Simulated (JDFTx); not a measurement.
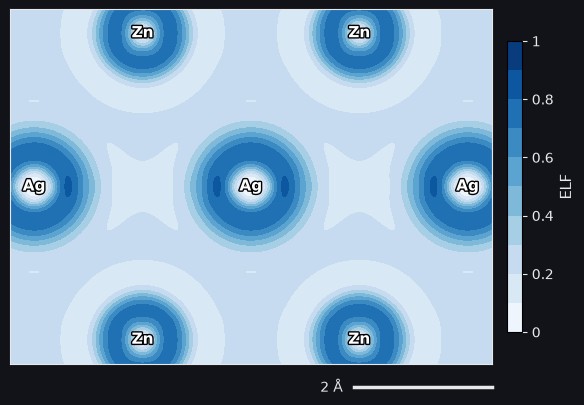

ZnAg. ELF on the (011̄) plane of the conventional cell.

Space group Pm-3m.

All numbers below come from JDFTx Kohn-Sham DFT of a periodic cell, PBE, PseudoDojo-SR-PBE-0.5-standard in JDFTx.

In a pseudopotential calculation such maps are meaningful between the atoms, not at the nuclei.

What does the map show?

The plane passes through Ag and Zn nuclei.
Zn–Ag (2.71 Å): the ELF is about 0.20 at the midpoint (no shared electron pair shows on this line).
The features right at Ag and Zn lie inside the core regions, where the map follows smoothed inner orbitals and isn't to be read closely.

Time and hardware: the PBE equation of state behind this (2 atoms in its input) took 63 s of wall time on one thread of Arm Neoverse V2. The command was `jdftx -c 1 -i ZnAg.in -o ZnAg.out`. The host was shared, so the time is rough.
